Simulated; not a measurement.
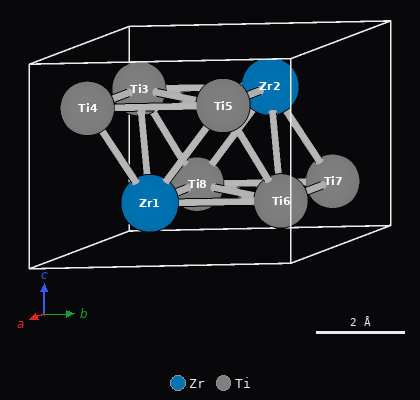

Fig. 1: The structure as given in the input (ball-and-stick view of the cell of the calculation, seen slightly off an axis; atoms are numbered from 1 in the order of the input). An atom can appear more than once, as a periodic image. Near neighbours in the periodic cell (some may lie outside the picture): Zr has 12 Ti at 2.99 to 3.03 Å; Ti has 8 Ti at 2.91 to 3.14 Å and 4 Zr at 2.99 to 3.03 Å.

# ZrTi3: single-point calculation

- system: ZrTi3 (P6₃/mmc, 8 atoms in the cell)
- method: DFT r2SCAN, scalar-relativistic, plane waves, PAW, no spin polarisation

The structure derives from a Materials Project entry. Figures and captions count atoms from 1; the log counts them from 0 in places.

## The input
```yaml
crystal:
  lattice:
    - [6.0573458042, 0.0, 0.0]
    - [-3.0286729021, 5.245815346, 0.0]
    - [0.0, 0.0, 4.75397534]
  atoms:
    - { symbol: Zr, position: [0.66666667, 0.33333333, 0.25] }
    - { symbol: Zr, position: [0.33333333, 0.66666667, 0.75] }
    - { symbol: Ti, position: [0.32074454, 0.16037227, 0.75] }
    - { symbol: Ti, position: [0.83962773, 0.16037227, 0.75] }
    - { symbol: Ti, position: [0.83962773, 0.67925546, 0.75] }
    - { symbol: Ti, position: [0.67925546, 0.83962773, 0.25] }
    - { symbol: Ti, position: [0.16037227, 0.83962773, 0.25] }
    - { symbol: Ti, position: [0.16037227, 0.32074454, 0.25] }
basis:
  ecutwfc: 500
  fft_grid_basis: typed
kpoints:
  mp_grid: { grid: [6, 6, 8] }
hamiltonian:
  xc: r2scan
  pseudopotentials: { kind: paw }
scf:
  occupations: { method: gaussian, width: 0.05 }
  n_extra_bands: 8
output:
  forces: true
  stress: false
  eigenvalues: true
  bader: false
  write_density: false
  volumetric_format: npy
  band_densities:
    - { e_range: [-0.25, 0.25] }
    - { e_range: [-1.2, 0.0] }
    - { e_range: [-6.47, -4.3] }
    - { e_range: [-4.3, -2.15] }
    - { e_range: [-27.63, -27.47] }
  dos:
    e_range: [-30, 8]
    de: 0.02
    method: { smearing: { sigma: 0.03, scheme: gaussian } }
    projected: { site_lists: { Ti: [Ti], Zr: [Zr] } }
checkpoint:
  read: start.run
  write: ck
  compress: false
  write_wavefunctions: false
  write_every: 100000
```

Run on 2 threads of Arm Neoverse N1, 98 GiB of memory available, shared host.

Launched with:
```bash
dft run input.yaml --threads 2 --pin off --max-ram 4096MiB --backend cpu --events-out ev --progress --plain --runs-dir out
```

## Log
```
scf.n_extra_bands = 8 over 48 filled bands (N_el = 96.0): the run solves 56 bands
Engine: dft, aarch64-unknown-linux-gnu
Pseudopotentials: kind: paw
Pseudopotential: Zr, paw, valence charge 12, recommended cutoff 500 eV (meta_gga), Zr.paw
Pseudopotential: Ti, paw, valence charge 12, recommended cutoff 500 eV (meta_gga), Ti.paw
Functional definition: r2SCAN
  parameter k0 = 0.174
  parameter k1 = 0.065
  parameter a1 = 4.9479
  exchange = r2scan_x(k0 = k0, k1 = k1, a1 = a1)
  correlation = r2scan_c
Crystal: 8 atoms, lattice volume = 151.061 Å³
Basis set: ecut = 500 eV, 3809 PW (Γ), exchange–correlation on 180×180×144 points (64 copies of the dense FFT grid, shifted against one another)
Bands: 56, of which v1, the nominal top of the filled ones, is band 48 counted from 1 (47 counted from 0)
Symmetry: 24 space group operations
Space group: P63/mmc (ITA 194), of the structure as read, at distance tolerance 5.3e-5 Å
k-points: 35 of 288
Non-local potential: Zr, projectors of the file, l = 0: 3, l = 1: 2, l = 2: 2, l = 3: 2
Non-local potential: Ti, projectors of the file, l = 0: 3, l = 1: 2, l = 2: 3, l = 3: 1
PAW form: soft (Blöchl's): semilocal exchange-correlation on the pseudo side does not see the compensation charge
PAW frozen core: Zr, regenerated for the run's functional (the file was generated under x = pbe(κ = 0.804, μ = 0.2195149727645171), c = pbe(β = 0.06672455060314922))
PAW frozen core: Ti, regenerated for the run's functional (the file was generated under x = pbe(κ = 0.804, μ = 0.2195149727645171), c = pbe(β = 0.06672455060314922))
PAW one-centre angular grid: Zr, 590 points (default); XC on 160 Gauss nodes
PAW one-centre angular grid: Ti, 590 points (default); XC on 160 Gauss nodes
Initial density: read from a saved state, or passed on in memory by an earlier SCF of this step, an earlier step, the calling program or the single point that the run made first
Stability of the state it starts from, as read at its close in the unpolarized treatment: not read negative (Ritz values of 1 − χ₀K, real part plus size of imaginary part, from 0.95 to 1.6, by its mixing steps under the symmetry group of the SCF that read it)
Initial wavefunctions: pseudopotential atomic-orbital guess
Functional: x = r2scan, c = r2scan; τ floored in thin density (d = 2e-4 eV/Å³)
iter 1 solved again at ethr=3.55e-7 eV; its pass at ethr=3.10e-3 eV (dr2=3.41e-4 eV) is discarded
SCF iter   1: F=—  HF=-23416.034933 eV  |F-HF|=—  |Δ(HF+E_count)|=         —  Δρ=6.27e-6  dr2=5.82e-8  dr2_τ=3.99e-9  ethr=3.55e-7  ⟨swp⟩=3.6  Hψ=12961  notcnv=0
eigensolver tolerance schedule: the retry pair's looser diagonalisation over-reported the residual by 5857.21 of it (diagonalisation noise at 2.04 of the residual, at the tolerance the schedule requests for it); recorded, not acted on — ethr = c·dr2/N_el stays at c = 1.0e-1
preconditioner: auto → Kerker (q_TF=auto, 2.530 Å⁻¹)  [metal: Δε(μ)=0.013 eV  Ē_g=2.456 eV  σ=0.050 eV  W_gap=0.14  n_scr=44 (ndim 8)  ℏωp=17.1 eV  f_vac=0.000  D(μ)=7.91/eV (n_scr^D=70)]
SCF iter   2: F=—  HF=-23416.034879 eV  |F-HF|=—  |Δ(HF+E_count)|=   5.36e-5  Δρ=4.13e-6  dr2=2.20e-8  dr2_τ=1.25e-9  ethr=6.06e-11  ⟨swp⟩=7.2  Hψ=7905  notcnv=0
SCF iter   3: F=-23416.034879 eV  HF=-23416.034879 eV  |F-HF|=5.04e-9  |Δ(HF+E_count)|=   1.37e-8  Δρ=1.91e-6  dr2=7.88e-9  dr2_τ=7.52e-10  ethr=2.29e-11  ⟨swp⟩=2.0  Hψ=6075  notcnv=0
SCF 1 converged in 3 iterations: F = -23416.034879 eV  dr2 = 7.88e-9
  greatest PAW one-centre occupation: 1.000 electrons in one spin orbital (limit 2), on the Ti atom at site 7 (counted from 0), in its partial waves of l = 1
NSCF: frozen V_eff on 14 k-points
SCF converged after 3 iterations
Free energy (F): -23416.034879 eV
Harris-Foulkes:  -23416.034879 eV  (|F-HF|=5.04e-9)
Internal energy: -23416.024993 eV  (E = F + TS)
E sigma→0 (E₀):  -23416.029936 eV
Entropy (-TS):   -0.009886 eV (-1.236 meV/atom)
Fermi energy:    13.584391 eV
--- Per-component energies (eV) ---
  E_band       = -1238.078083
  E_kinetic    = 2297.272671
  E_local      = -6214.776348  (includes V_loc(G=0)·N_el)
  E_nonlocal   = 204.017352
  E_hartree    = 2427.230053
  E_xc         = -867.262434
  E_vxc        = -1216.655059  (∫ρ·V_xc dr)
  E_paw        = -12281.980487  (= ΣΔE_a)
  E_vpaw       = -1241.958680  (= ΣTr[D̂ρ^β])
  E_aug_tail   = 0.000544  (compensation charges beyond the density's cutoff)
  E_vtau       = 79.557778  (kinetic-family band-sum trace: ∫τ·v_τ [+ j·A + Jᵃ·Aᵃ] dr)
  E_ewald      = -8978.676117
  E_core_change = -1.850226  (= ΣΔE_core)
  E_smearing   = -0.009886  (= −TS)
  E_closure    = -0.000000  (closes the sum)
  Σ components = -23416.034879   (vs F -23416.034879, Δ=0.00e0)
--- Forces (eV/Å), atoms counted from 1 ---
  atom   1  Zr     0.00000000    -0.00000000     0.00000000
  atom   2  Zr    -0.00000000     0.00000000     0.00000000
  atom   3  Ti     0.00715352     0.00413008     0.00000000
  atom   4  Ti    -0.00715352     0.00413008     0.00000000
  atom   5  Ti     0.00000000    -0.00826017     0.00000000
  atom   6  Ti    -0.00715352    -0.00413008     0.00000000
  atom   7  Ti     0.00715352    -0.00413008     0.00000000
  atom   8  Ti     0.00000000     0.00826017     0.00000000
  max |Σ_I F_I| component: 1.50e-17 eV/Å
--- Band table (eV; the first three rows and the last of 35) ---
  k-point 0: bands = ["-45.7325", "-45.6674", "-45.6674", "-45.6483", "-45.6266", "-45.6266", "-36.5592", "-36.5565", "-21.1687", "-21.1127", "-21.0005", "-20.9998", "-20.9998", "-20.9564", "-20.9564", "-20.9206", "-20.9206", "-20.8210", "-20.7807", "-20.7807", "-20.7103", "-20.7030", "-20.7030", "-20.6951", "-20.6951", "-20.6664", "-14.0104", "-13.9895", "-13.9332", "-13.9332", "-13.9111", "-13.9111", "7.1341", "10.5187", "10.8732", "10.8732", "11.1099", "11.1099", "11.3812", "11.3878", "11.4466", "11.4466", "11.7833", "12.4264", "13.0572", "13.0572", "14.0196", "14.0817", "14.0817", "14.1962", "14.1962", "14.3714", "14.3714", "14.4258", "14.6075", "14.6629"]
  k-point 1: bands = ["-45.7293", "-45.6659", "-45.6659", "-45.6515", "-45.6282", "-45.6282", "-36.5591", "-36.5566", "-21.1577", "-21.1130", "-21.0346", "-21.0346", "-20.9985", "-20.9418", "-20.9418", "-20.9112", "-20.9112", "-20.8151", "-20.7724", "-20.7724", "-20.7231", "-20.7034", "-20.7034", "-20.6922", "-20.6922", "-20.6724", "-14.0108", "-13.9919", "-13.9318", "-13.9318", "-13.9113", "-13.9113", "7.2745", "10.4737", "10.6837", "10.6837", "11.1219", "11.1219", "11.2407", "11.4266", "11.7735", "11.7735", "12.0572", "12.3502", "12.7645", "12.7645", "14.1037", "14.1976", "14.2862", "14.2862", "14.3079", "14.3079", "14.4282", "14.4282", "14.5226", "14.7945"]
  k-point 2: bands = ["-45.7201", "-45.6614", "-45.6614", "-45.6606", "-45.6326", "-45.6326", "-36.5590", "-36.5571", "-21.1331", "-21.1133", "-21.0673", "-21.0673", "-20.9870", "-20.9870", "-20.9860", "-20.8492", "-20.8492", "-20.7986", "-20.7604", "-20.7602", "-20.7602", "-20.7042", "-20.7042", "-20.6893", "-20.6879", "-20.6879", "-14.0114", "-13.9978", "-13.9281", "-13.9281", "-13.9122", "-13.9122", "7.6815", "10.2802", "10.5020", "10.5020", "11.0829", "11.0829", "11.0894", "11.4740", "12.2775", "12.3122", "12.3122", "12.4420", "12.4420", "12.5131", "13.7925", "14.2052", "14.2052", "14.2894", "14.3514", "14.5401", "14.5401", "14.6060", "14.6060", "14.6472"]
  k-point 34: bands = ["-45.6778", "-45.6778", "-45.6596", "-45.6596", "-45.6470", "-45.6470", "-36.5587", "-36.5587", "-21.0436", "-21.0436", "-21.0395", "-21.0395", "-21.0393", "-21.0393", "-20.8495", "-20.8495", "-20.8341", "-20.8341", "-20.7805", "-20.7805", "-20.7522", "-20.7522", "-20.7350", "-20.7350", "-20.7173", "-20.7173", "-14.0128", "-14.0128", "-13.9333", "-13.9333", "-13.9286", "-13.9286", "10.3847", "10.3847", "10.5993", "10.5993", "10.7833", "10.7833", "12.1593", "12.1593", "12.4392", "12.4392", "12.8299", "12.8299", "12.9519", "12.9519", "12.9679", "12.9679", "13.2195", "13.2195", "13.6358", "13.6358", "13.8238", "13.8238", "14.0252", "14.0252"]
--- Band densities, each state counted as filled ---
  window                                       electrons  max residual (eV)  cut levels
  e_range: [-0.25, 0.25]                        4.187500             2.6e-4           0
  e_range: [-1.2, 0]                           11.763889             2.3e-6           0
  e_range: [-6.47, -4.3]                        1.687500             1.8e-6           0
  e_range: [-4.3, -2.15]                        9.743056             2.2e-6           0
  e_range: [-27.63, -27.47]                    12.000000             3.4e-7           0
```

## Summary

```csv
quantity,value
outcome,converged
space group (tolerance 0.01 Å),P6₃/mmc (194)
electrons treated,96
free energy,−23416.0349 eV
Fermi energy,13.584 eV
gap on the k-point mesh,none (metallic)
largest force (length of the vector),0.008 eV/Å
wall time,40 s (CPU time 79 s)
peak memory,0.88 GiB
```
